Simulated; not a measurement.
# Ge2C (triplet): PBE, r2SCAN, PBE0, B3LYP, wB97M-V, B2PLYP, RPA-PBE over vertical spin and charge gaps and displaced geometries, cc-pVDZ, part 2 of 3

Gaussian basis; cc-pVDZ, all electrons in the functionals, frozen cores in the correlation of double hybrids and RPA.

## 13. PBE0, displaced geometry v1

Contents of in.yaml:

```yaml
crystal:
  periodic: [false, false, false]
  atoms:
    - {symbol: C, position_ang: [-0.021381, -1.345521, -0.081629]}
    - {symbol: Ge, position_ang: [-0.022214, 0.069505, 1.265697]}
    - {symbol: Ge, position_ang: [0.025750, 0.152971, -1.252200]}
basis:
  gaussian: {orbitals: cc-pVDZ}
magnetization: {spin_polarized: true, initial_magnetization: 2}
hamiltonian: {xc: {name: PBE0}}
output: {forces: true, orbitals: {seedname: orbitals}}
```

Command:

```
$ dft run in.yaml --threads 1 --pin off --events-out ev --progress --plain --max-ram 2393MiB
```

The program printed:

```text
Functional definition: PBE0
  name "PBE0"
  cite "Adamo & Barone, J. Chem. Phys. 110, 6158 (1999) doi:10.1063/1.478522"
  cite "Perdew, Burke & Ernzerhof, Phys. Rev. Lett. 77, 3865 (1996) doi:10.1103/PhysRevLett.77.3865"
  parent pbe
  parameter a = 0.25
  parameter kappa = 0.804
  parameter beta = 0.06672455060314922
  exchange = (1 - a)*pbe_x(kappa = kappa, mu = beta*pi^2/3) + a*exact_x
  correlation = pbe_c(beta = beta)
791 factors; integrals over basis functions are off by at most 6.6e-4 eV
mean field evaluation 1: about -114043.5291 eV, gradient 3.8e1 eV
mean field evaluation 2: about -113992.3085 eV, gradient 7.3e1 eV
mean field evaluation 4: about -114051.7355 eV, gradient 3.9e0 eV
mean field evaluation 8: about -114051.8972 eV, gradient 2.1e-1 eV
mean field evaluation 16: about -114051.9186 eV, gradient 2.5e-2 eV
mean field evaluation 32: about -114051.9189 eV, gradient 1.5e-4 eV
mean field -114051.91885351 eV, -4191.3307106994 hartree, gradient 1.1e-5 eV, S^2 2.013428; 3 other end points of the search recorded, 0 dependent functions left out
the calculation of the forces begins
reference -114051.91887225 eV, -4191.3307113881 hartree; 36, 34 occupied and 32, 34 virtual orbitals, 791 factors
Total energy: -114051.91887225 eV, -4191.3307113881 hartree
Atom 0 at    -0.021381    -1.345521    -0.081629 Å, force     0.016475     0.444282    -0.482359 eV/Å
Atom 1 at    -0.022214     0.069505     1.265697 Å, force     0.006932     0.090202    -0.291986 eV/Å
Atom 2 at     0.025750     0.152971    -1.252200 Å, force    -0.023407    -0.534485     0.774345 eV/Å
Dipole moment:     0.008318     0.410736    -0.071953 e Å
```

It took 11 s on 1 thread of Intel Xeon Platinum 8259CL at 2.50GHz, shared host.

From the report: ⟨S²⟩ of the determinant 2.013 (pure triplet: 2.00).

From charge 0, triplet: +0.8 kcal/mol.

The fields below are evaluated on a grid from the run's orbitals.

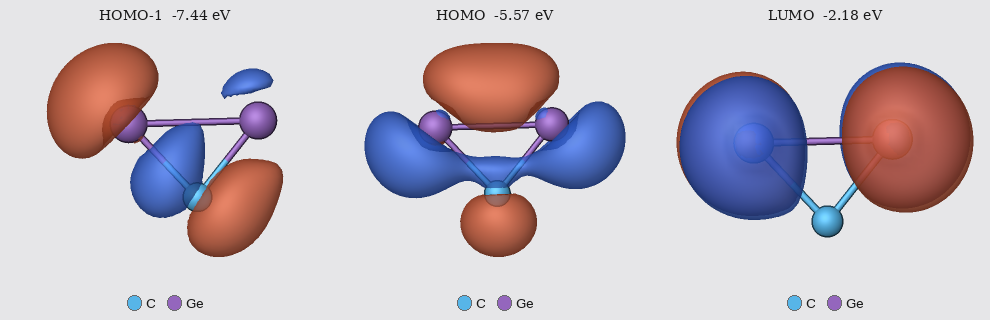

Frontier orbitals at PBE0/cc-pVDZ (alpha spin); each surface holds 70 % of the orbital's density, blue and red mark the sign.

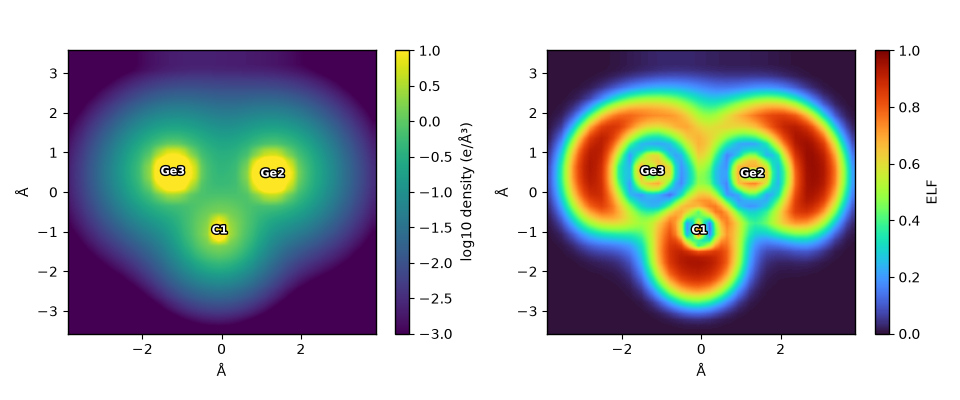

Density (left) and ELF (right) in a plane through or near 3 of the atoms.

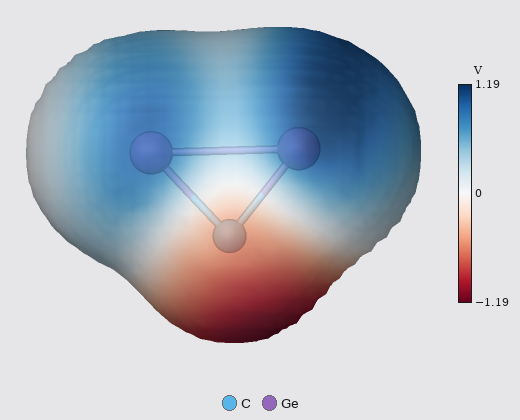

The potential that a unit positive charge feels on the 0.002 e/bohr³ surface, from -1.13 V near C1 to 1.19 V near Ge3.

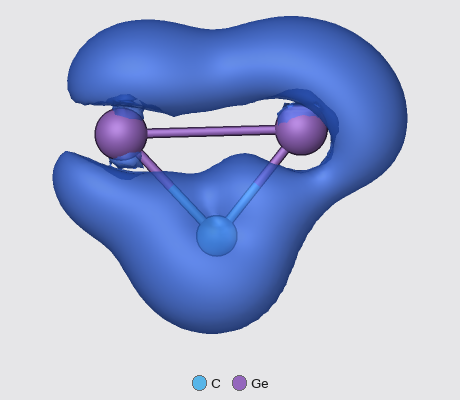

Spin density at ±0.03 e/Å³ (alpha excess blue, beta excess red).

## 14. PBE0, displaced geometry v2

Contents of in.yaml:

```yaml
crystal:
  periodic: [false, false, false]
  atoms:
    - {symbol: C, position_ang: [0.116900, -1.325800, -0.118541]}
    - {symbol: Ge, position_ang: [-0.047975, 0.113741, 1.251532]}
    - {symbol: Ge, position_ang: [0.028646, 0.105474, -1.231932]}
basis:
  gaussian: {orbitals: cc-pVDZ}
magnetization: {spin_polarized: true, initial_magnetization: 2}
hamiltonian: {xc: {name: PBE0}}
output: {orbitals: {seedname: orbitals}}
```

The command is unchanged.

The program printed, shortened:

```text
Functional definition: PBE0
  name "PBE0"
  cite "Adamo & Barone, J. Chem. Phys. 110, 6158 (1999) doi:10.1063/1.478522"
  cite "Perdew, Burke & Ernzerhof, Phys. Rev. Lett. 77, 3865 (1996) doi:10.1103/PhysRevLett.77.3865"
  parent pbe
[...]
791 factors; integrals over basis functions are off by at most 6.2e-4 eV
[...]
mean field -114051.94881904 eV, -4191.3318119120 hartree, gradient 2.8e-5 eV, S^2 2.013105; 4 other end points of the search recorded, 0 dependent functions left out
reference -114051.94883785 eV, -4191.3318126035 hartree; 36, 34 occupied and 32, 34 virtual orbitals, 791 factors
Total energy: -114051.94883785 eV, -4191.3318126035 hartree
```

It took 7 s on 1 thread of Intel Xeon Platinum 8259CL at 2.50GHz, shared host.

From the report: ⟨S²⟩ of the determinant 2.013 (pure triplet: 2.00).

From charge 0, triplet: +0.1 kcal/mol.

## 15. B3LYP, charge 0, triplet

Contents of in.yaml:

```yaml
crystal:
  periodic: [false, false, false]
  atoms:
    - {symbol: C, position_ang: [0.000000, -1.333040, -0.111610]}
    - {symbol: Ge, position_ang: [0.000000, 0.098128, 1.246869]}
    - {symbol: Ge, position_ang: [0.000000, 0.122284, -1.228415]}
basis:
  gaussian: {orbitals: cc-pVDZ}
magnetization: {spin_polarized: true, initial_magnetization: 2}
hamiltonian: {xc: {name: B3LYP}}
```

The command is unchanged.

The program printed, shortened:

```text
Functional definition: B3LYP
  name "B3LYP"
  cite "Stephens, Devlin, Chabalowski & Frisch, J. Phys. Chem. 98, 11623 (1994) doi:10.1021/j100096a001"
  cite "Becke, Phys. Rev. A 38, 3098 (1988) doi:10.1103/PhysRevA.38.3098"
  cite "Lee, Yang & Parr, Phys. Rev. B 37, 785 (1988) doi:10.1103/PhysRevB.37.785"
  cite "Vosko, Wilk & Nusair, Can. J. Phys. 58, 1200 (1980) doi:10.1139/p80-159"
[...]
791 factors; integrals over basis functions are off by at most 6.1e-4 eV
[...]
mean field -114069.94587741 eV, -4191.9931916086 hartree, gradient 1.8e-5 eV, S^2 2.010699; 4 other end points of the search recorded, 0 dependent functions left out
reference -114069.94605510 eV, -4191.9931981385 hartree; 36, 34 occupied and 32, 34 virtual orbitals, 791 factors
Total energy: -114069.94605510 eV, -4191.9931981385 hartree
```

Run time: 12 s. Hardware: 1 thread of Intel Xeon Platinum 8259CL at 2.50GHz, shared host.

From the report: ⟨S²⟩ of the determinant 2.011 (pure triplet: 2.00).

## 16. B3LYP, charge 0, singlet

Edit in.yaml of step 15 so:

```diff
@@ -8,3 +8,3 @@
   gaussian: {orbitals: cc-pVDZ}
-magnetization: {spin_polarized: true, initial_magnetization: 2}
+magnetization: {spin_polarized: true, initial_magnetization: 0}
 hamiltonian: {xc: {name: B3LYP}}
```

Same command.

The program printed, shortened:

```text
Functional definition: B3LYP
  name "B3LYP"
  cite "Stephens, Devlin, Chabalowski & Frisch, J. Phys. Chem. 98, 11623 (1994) doi:10.1021/j100096a001"
  cite "Becke, Phys. Rev. A 38, 3098 (1988) doi:10.1103/PhysRevA.38.3098"
  cite "Lee, Yang & Parr, Phys. Rev. B 37, 785 (1988) doi:10.1103/PhysRevB.37.785"
  cite "Vosko, Wilk & Nusair, Can. J. Phys. 58, 1200 (1980) doi:10.1139/p80-159"
[...]
791 factors; integrals over basis functions are off by at most 6.1e-4 eV
[...]
mean field -114070.90818424 eV, -4192.0285557321 hartree, gradient 1.9e-6 eV, S^2 0.000000; 3 other end points of the search recorded, 0 dependent functions left out
reference -114070.90836352 eV, -4192.0285623205 hartree; 35, 35 occupied and 33, 33 virtual orbitals, 791 factors
Total energy: -114070.90836352 eV, -4192.0285623205 hartree
```

It took 10 s on 1 thread of Intel Xeon Platinum 8259CL at 2.50GHz, shared host; peak memory 0.25 GiB.

From the report: ⟨S²⟩ of the determinant 0.000 (pure singlet: 0.00).

From charge 0, triplet: -22.2 kcal/mol.

## 17. B3LYP, displaced geometry v1

Contents of in.yaml:

```yaml
crystal:
  periodic: [false, false, false]
  atoms:
    - {symbol: C, position_ang: [-0.021381, -1.345521, -0.081629]}
    - {symbol: Ge, position_ang: [-0.022214, 0.069505, 1.265697]}
    - {symbol: Ge, position_ang: [0.025750, 0.152971, -1.252200]}
basis:
  gaussian: {orbitals: cc-pVDZ}
magnetization: {spin_polarized: true, initial_magnetization: 2}
hamiltonian: {xc: {name: B3LYP}}
```

Launched as before.

The program printed, shortened:

```text
Functional definition: B3LYP
  name "B3LYP"
  cite "Stephens, Devlin, Chabalowski & Frisch, J. Phys. Chem. 98, 11623 (1994) doi:10.1021/j100096a001"
  cite "Becke, Phys. Rev. A 38, 3098 (1988) doi:10.1103/PhysRevA.38.3098"
  cite "Lee, Yang & Parr, Phys. Rev. B 37, 785 (1988) doi:10.1103/PhysRevB.37.785"
  cite "Vosko, Wilk & Nusair, Can. J. Phys. 58, 1200 (1980) doi:10.1139/p80-159"
[...]
791 factors; integrals over basis functions are off by at most 6.6e-4 eV
[...]
mean field -114069.95022779 eV, -4191.9933514819 hartree, gradient 2.1e-6 eV, S^2 2.011250; 3 other end points of the search recorded, 0 dependent functions left out
reference -114069.95040627 eV, -4191.9933580409 hartree; 36, 34 occupied and 32, 34 virtual orbitals, 791 factors
Total energy: -114069.95040627 eV, -4191.9933580409 hartree
```

Wall time 13 s (1 thread of Intel Xeon Platinum 8259CL at 2.50GHz, shared host).

From the report: ⟨S²⟩ of the determinant 2.011 (pure triplet: 2.00).

From charge 0, triplet: -0.1 kcal/mol.

## 18. B3LYP, displaced geometry v2

Contents of in.yaml:

```yaml
crystal:
  periodic: [false, false, false]
  atoms:
    - {symbol: C, position_ang: [0.116900, -1.325800, -0.118541]}
    - {symbol: Ge, position_ang: [-0.047975, 0.113741, 1.251532]}
    - {symbol: Ge, position_ang: [0.028646, 0.105474, -1.231932]}
basis:
  gaussian: {orbitals: cc-pVDZ}
magnetization: {spin_polarized: true, initial_magnetization: 2}
hamiltonian: {xc: {name: B3LYP}}
```

The command is unchanged.

The program printed, shortened:

```text
Functional definition: B3LYP
  name "B3LYP"
  cite "Stephens, Devlin, Chabalowski & Frisch, J. Phys. Chem. 98, 11623 (1994) doi:10.1021/j100096a001"
  cite "Becke, Phys. Rev. A 38, 3098 (1988) doi:10.1103/PhysRevA.38.3098"
  cite "Lee, Yang & Parr, Phys. Rev. B 37, 785 (1988) doi:10.1103/PhysRevB.37.785"
  cite "Vosko, Wilk & Nusair, Can. J. Phys. 58, 1200 (1980) doi:10.1139/p80-159"
[...]
791 factors; integrals over basis functions are off by at most 6.2e-4 eV
[...]
mean field -114069.93982289 eV, -4191.9929691089 hartree, gradient 1.2e-5 eV, S^2 2.010757; 3 other end points of the search recorded, 0 dependent functions left out
reference -114069.94000096 eV, -4191.9929756530 hartree; 36, 34 occupied and 32, 34 virtual orbitals, 791 factors
Total energy: -114069.94000096 eV, -4191.9929756530 hartree
```

It took 8 s on 1 thread of Intel Xeon Platinum 8259CL at 2.50GHz, shared host.

From the report: ⟨S²⟩ of the determinant 2.011 (pure triplet: 2.00).

From charge 0, triplet: +0.1 kcal/mol.

## 19. wB97M-V, charge 0, triplet

Contents of in.yaml:

```yaml
crystal:
  periodic: [false, false, false]
  atoms:
    - {symbol: C, position_ang: [0.000000, -1.333040, -0.111610]}
    - {symbol: Ge, position_ang: [0.000000, 0.098128, 1.246869]}
    - {symbol: Ge, position_ang: [0.000000, 0.122284, -1.228415]}
basis:
  gaussian: {orbitals: cc-pVDZ}
magnetization: {spin_polarized: true, initial_magnetization: 2}
hamiltonian: {xc: {name: wB97M-V}}
output: {orbitals: {seedname: orbitals}}
```

Launched as before.

The program printed, shortened:

```text
Functional definition: wB97M-V
  name "wB97M-V"
  cite "Mardirossian & Head-Gordon, J. Chem. Phys. 144, 214110 (2016) doi:10.1063/1.4952647"
  cite "Becke, J. Chem. Phys. 107, 8554 (1997) doi:10.1063/1.475007"
  cite "Vydrov & Van Voorhis, J. Chem. Phys. 133, 244103 (2010) doi:10.1063/1.3521275"
  # Of w^i u^j: cxij and so on, Table III.
[...]
  gx(w, u) = 1 - cx + cx01*u + cx10*w
[...]
791 factors; integrals over basis functions are off by at most 6.1e-4 eV
197 factors; integrals over basis functions are off by at most 1.7e-6 eV
[...]
mean field -114060.95121591 eV, -4191.6626438951 hartree, gradient 1.5e-5 eV, S^2 2.019336; 4 other end points of the search recorded, 0 dependent functions left out
reference -114060.95124669 eV, -4191.6626450264 hartree; 36, 34 occupied and 32, 34 virtual orbitals, 791 factors
Total energy: -114060.95124669 eV, -4191.6626450264 hartree
```

Run time: 31 s. Hardware: 1 thread of Intel Xeon Platinum 8259CL at 2.50GHz, shared host; peak memory 0.37 GiB.

From the report: ⟨S²⟩ of the determinant 2.019 (pure triplet: 2.00).

## 20. wB97M-V, charge 0, singlet

Edit in.yaml of step 19 so:

```diff
@@ -8,4 +8,4 @@
   gaussian: {orbitals: cc-pVDZ}
-magnetization: {spin_polarized: true, initial_magnetization: 2}
+magnetization: {spin_polarized: true, initial_magnetization: 0}
 hamiltonian: {xc: {name: wB97M-V}}
-output: {orbitals: {seedname: orbitals}}
+output: {forces: true, orbitals: {seedname: orbitals}}
```

The command is unchanged.

The program printed, shortened:

```text
Functional definition: wB97M-V
  name "wB97M-V"
  cite "Mardirossian & Head-Gordon, J. Chem. Phys. 144, 214110 (2016) doi:10.1063/1.4952647"
  cite "Becke, J. Chem. Phys. 107, 8554 (1997) doi:10.1063/1.475007"
  cite "Vydrov & Van Voorhis, J. Chem. Phys. 133, 244103 (2010) doi:10.1063/1.3521275"
  # Of w^i u^j: cxij and so on, Table III.
[...]
  gx(w, u) = 1 - cx + cx01*u + cx10*w
[...]
reference -114062.04722059 eV, -4191.7029213242 hartree; 35, 35 occupied and 33, 33 virtual orbitals, 791 factors
Total energy: -114062.04722059 eV, -4191.7029213242 hartree
Atom 0 at     0.000000    -1.333040    -0.111610 Å, force    -0.000000     3.528515     1.813797 eV/Å
Atom 1 at     0.000000     0.098128     1.246869 Å, force     0.000000    -2.658118    -0.029857 eV/Å
Atom 2 at     0.000000     0.122284    -1.228415 Å, force    -0.000000    -0.870397    -1.783940 eV/Å
Dipole moment:    -0.000000     0.329228     0.121769 e Å
```

Wall time 26 s (1 thread of Intel Xeon Platinum 8259CL at 2.50GHz, shared host); peak memory 0.37 GiB.

From the report: ⟨S²⟩ of the determinant 0.000 (pure singlet: 0.00).

From charge 0, triplet: -25.3 kcal/mol.

## 21. wB97M-V, displaced geometry v1

Contents of in.yaml:

```yaml
crystal:
  periodic: [false, false, false]
  atoms:
    - {symbol: C, position_ang: [-0.021381, -1.345521, -0.081629]}
    - {symbol: Ge, position_ang: [-0.022214, 0.069505, 1.265697]}
    - {symbol: Ge, position_ang: [0.025750, 0.152971, -1.252200]}
basis:
  gaussian: {orbitals: cc-pVDZ}
magnetization: {spin_polarized: true, initial_magnetization: 2}
hamiltonian: {xc: {name: wB97M-V}}
output: {forces: true, orbitals: {seedname: orbitals}}
```

The command is unchanged.

The program printed:

```text
Functional definition: wB97M-V
  name "wB97M-V"
  cite "Mardirossian & Head-Gordon, J. Chem. Phys. 144, 214110 (2016) doi:10.1063/1.4952647"
  cite "Becke, J. Chem. Phys. 107, 8554 (1997) doi:10.1063/1.475007"
  cite "Vydrov & Van Voorhis, J. Chem. Phys. 133, 244103 (2010) doi:10.1063/1.3521275"
  # Of w^i u^j: cxij and so on, Table III.
  parameter omega = 0.3/bohr
  parameter cx = 0.15
  parameter cx01 = 1.007
  parameter cx10 = 0.259
  parameter css00 = 0.443
  parameter css04 = -1.437
  parameter css10 = -4.535
  parameter css20 = -3.390
  parameter css43 = 4.278
  parameter cos00 = 1.000
  parameter cos10 = 1.358
  parameter cos20 = 2.924
  parameter cos21 = -8.812
  parameter cos60 = -1.390
  parameter cos61 = 9.142
  parameter b = 6.0
  parameter c = 0.01
  gx(w, u) = 1 - cx + cx01*u + cx10*w
  gss(w, u) = css00 + css04*u^4 + css10*w + css20*w^2 + css43*w^4*u^3
  gos(w, u) = cos00 + cos10*w + (cos20 + cos21*u)*w^2 + (cos60 + cos61*u)*w^6
  exchange = spin_sum(e_x_unif_sr(omega)*gx(b97_w, b97_u_x)) + cx*exact_x_sr(omega) + exact_x_lr(omega)
  correlation = spin_sum(e_c_pw_mod_same_spin*gss(b97_w, b97_u_same))
      + integral(e_c_pw_mod_opposite_spin*gos(b97_w_opposite, b97_u_opposite)) + vv10(b, c)
791 factors; integrals over basis functions are off by at most 6.6e-4 eV
198 factors; integrals over basis functions are off by at most 1.7e-6 eV
mean field evaluation 1: about -114056.5728 eV, gradient 2.7e1 eV
mean field evaluation 2: about -114051.4348 eV, gradient 3.7e1 eV
mean field evaluation 4: about -114060.8732 eV, gradient 7.8e-1 eV
mean field evaluation 8: about -114060.9092 eV, gradient 1.7e-1 eV
mean field evaluation 16: about -114060.9167 eV, gradient 3.8e-2 eV
mean field evaluation 32: about -114060.9175 eV, gradient 4.9e-5 eV
mean field -114060.91751557 eV, -4191.6614054305 hartree, gradient 6.6e-6 eV, S^2 2.021116; 5 other end points of the search recorded, 0 dependent functions left out
the calculation of the forces begins
reference -114060.91754646 eV, -4191.6614065658 hartree; 36, 34 occupied and 32, 34 virtual orbitals, 791 factors
Total energy: -114060.91754646 eV, -4191.6614065658 hartree
Atom 0 at    -0.021381    -1.345521    -0.081629 Å, force     0.016192     0.500466    -0.415359 eV/Å
Atom 1 at    -0.022214     0.069505     1.265697 Å, force     0.009427     0.030504    -0.481921 eV/Å
Atom 2 at     0.025750     0.152971    -1.252200 Å, force    -0.025619    -0.530970     0.897279 eV/Å
Dipole moment:     0.008598     0.427529    -0.071677 e Å
```

Wall time 40 s (1 thread of Intel Xeon Platinum 8259CL at 2.50GHz, shared host); peak memory 0.37 GiB.

From the report: ⟨S²⟩ of the determinant 2.021 (pure triplet: 2.00).

From charge 0, triplet: +0.8 kcal/mol.

## 22. wB97M-V, displaced geometry v2

Contents of in.yaml:

```yaml
crystal:
  periodic: [false, false, false]
  atoms:
    - {symbol: C, position_ang: [0.116900, -1.325800, -0.118541]}
    - {symbol: Ge, position_ang: [-0.047975, 0.113741, 1.251532]}
    - {symbol: Ge, position_ang: [0.028646, 0.105474, -1.231932]}
basis:
  gaussian: {orbitals: cc-pVDZ}
magnetization: {spin_polarized: true, initial_magnetization: 2}
hamiltonian: {xc: {name: wB97M-V}}
output: {orbitals: {seedname: orbitals}}
```

Same command.

The program printed, shortened:

```text
Functional definition: wB97M-V
  name "wB97M-V"
  cite "Mardirossian & Head-Gordon, J. Chem. Phys. 144, 214110 (2016) doi:10.1063/1.4952647"
  cite "Becke, J. Chem. Phys. 107, 8554 (1997) doi:10.1063/1.475007"
  cite "Vydrov & Van Voorhis, J. Chem. Phys. 133, 244103 (2010) doi:10.1063/1.3521275"
  # Of w^i u^j: cxij and so on, Table III.
[...]
  gx(w, u) = 1 - cx + cx01*u + cx10*w
[...]
791 factors; integrals over basis functions are off by at most 6.2e-4 eV
197 factors; integrals over basis functions are off by at most 1.7e-6 eV
[...]
mean field -114060.94264159 eV, -4191.6623287948 hartree, gradient 1.3e-5 eV, S^2 2.019414; 4 other end points of the search recorded, 0 dependent functions left out
reference -114060.94267239 eV, -4191.6623299268 hartree; 36, 34 occupied and 32, 34 virtual orbitals, 791 factors
Total energy: -114060.94267239 eV, -4191.6623299268 hartree
```

It took 26 s on 1 thread of Intel Xeon Platinum 8259CL at 2.50GHz, shared host; peak memory 0.36 GiB.

From the report: ⟨S²⟩ of the determinant 2.019 (pure triplet: 2.00).

From charge 0, triplet: +0.2 kcal/mol.

## 23. B2PLYP, charge 0, triplet

Contents of in.yaml:

```yaml
crystal:
  periodic: [false, false, false]
  atoms:
    - {symbol: C, position_ang: [0.000000, -1.333040, -0.111610]}
    - {symbol: Ge, position_ang: [0.000000, 0.098128, 1.246869]}
    - {symbol: Ge, position_ang: [0.000000, 0.122284, -1.228415]}
basis:
  gaussian: {orbitals: cc-pVDZ}
magnetization: {spin_polarized: true, initial_magnetization: 2}
hamiltonian: {xc: {name: B2PLYP}}
correlation: {electrons: outside_noble_gas}
```

The command is unchanged.

The program printed, shortened:

```text
Functional definition: B2PLYP
  name "B2PLYP"
  cite "Grimme, J. Chem. Phys. 124, 034108 (2006) doi:10.1063/1.2148954"
  cite "Becke, Phys. Rev. A 38, 3098 (1988) doi:10.1103/PhysRevA.38.3098"
  cite "Lee, Yang & Parr, Phys. Rev. B 37, 785 (1988) doi:10.1103/PhysRevB.37.785"
[...]
791 factors; integrals over basis functions are off by at most 6.1e-4 eV
[...]
mean field -114041.23825578 eV, -4190.9382059724 hartree, gradient 6.1e-6 eV, S^2 2.030270; 6 other end points of the search recorded, 0 dependent functions left out
29 core orbitals not correlated: weight in the atoms' cores, before any rotation towards them, 0.997 or more for the frozen orbitals, at most 0.003 for the correlated occupied ones
reference -114041.23836964 eV, -4190.9382101566 hartree; 7, 5 occupied and 32, 34 virtual orbitals, 791 factors
second order -9.52070619 eV of doubles, -0.00000000 eV of singles
Total energy: -114043.80896031 eV, -4191.0326776214 hartree
```

It took 14 s on 1 thread of Intel Xeon Platinum 8259CL at 2.50GHz, shared host; peak memory 0.25 GiB.

From the report: ⟨S²⟩ of the determinant 2.030 (pure triplet: 2.00).

## 24. B2PLYP, charge 0, singlet

Edit in.yaml of step 23 so:

```diff
@@ -8,3 +8,3 @@
   gaussian: {orbitals: cc-pVDZ}
-magnetization: {spin_polarized: true, initial_magnetization: 2}
+magnetization: {spin_polarized: true, initial_magnetization: 0}
 hamiltonian: {xc: {name: B2PLYP}}
```

Launched as before.

The program printed, shortened:

```text
Functional definition: B2PLYP
  name "B2PLYP"
  cite "Grimme, J. Chem. Phys. 124, 034108 (2006) doi:10.1063/1.2148954"
  cite "Becke, Phys. Rev. A 38, 3098 (1988) doi:10.1103/PhysRevA.38.3098"
  cite "Lee, Yang & Parr, Phys. Rev. B 37, 785 (1988) doi:10.1103/PhysRevB.37.785"
[...]
791 factors; integrals over basis functions are off by at most 6.1e-4 eV
[...]
mean field -114042.06397864 eV, -4190.9685507275 hartree, gradient 3.0e-6 eV, S^2 0.357296; 10 other end points of the search recorded, 0 dependent functions left out
29 core orbitals not correlated: weight in the atoms' cores, before any rotation towards them, 0.998 or more for the frozen orbitals, at most 0.002 for the correlated occupied ones
reference -114042.06409306 eV, -4190.9685549324 hartree; 6, 6 occupied and 33, 33 virtual orbitals, 791 factors
second order -10.08061775 eV of doubles, -0.00000000 eV of singles
Total energy: -114044.78585985 eV, -4191.0685780172 hartree
```

Run time: 31 s. Hardware: 1 thread of Intel Xeon Platinum 8259CL at 2.50GHz, shared host; peak memory 0.25 GiB.

From the report: ⟨S²⟩ of the determinant 0.357 (pure singlet: 0.00).

From charge 0, triplet: -22.5 kcal/mol.

[end of part 2 of 3]
